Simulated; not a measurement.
# How the lattice of KF takes up heat

Carobbiite (KF), cubic, space group Fm3̄m (No. 225), a = 5.162 Å. The phonons behind the curve were computed with LDA from force constants that density-functional perturbation theory gave on 4 × 4 × 4 wavevectors (a plane-wave cutoff of 420 eV and 8 × 8 × 8 k-points), at the computed lattice constants.

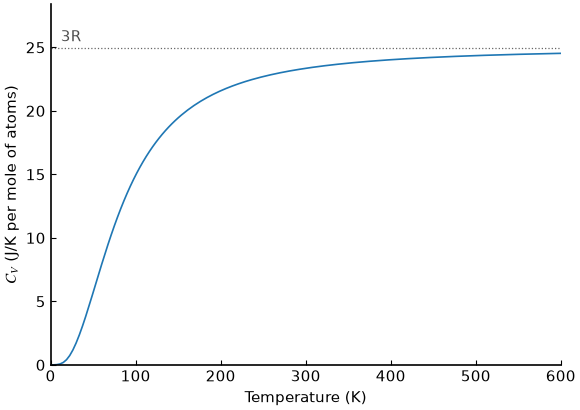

At 300 K the heat capacity is 23.3 J/K per mole of atoms, 94 % of the classical 3R = 24.9. It passes half of the classical value at 84 K. The highest phonon frequency is 339 cm⁻¹, which corresponds to 488 K: far below that temperature the stiffest modes are hardly excited. All of this is harmonic, at constant volume.

Measured cost: 37 s on 4 threads of Arm Neoverse V2, shared host (DFPT phonons, LDA, KF, 2 atoms, k-mesh 8×8×8, cutoff 420 eV, q-mesh 4×4×4).
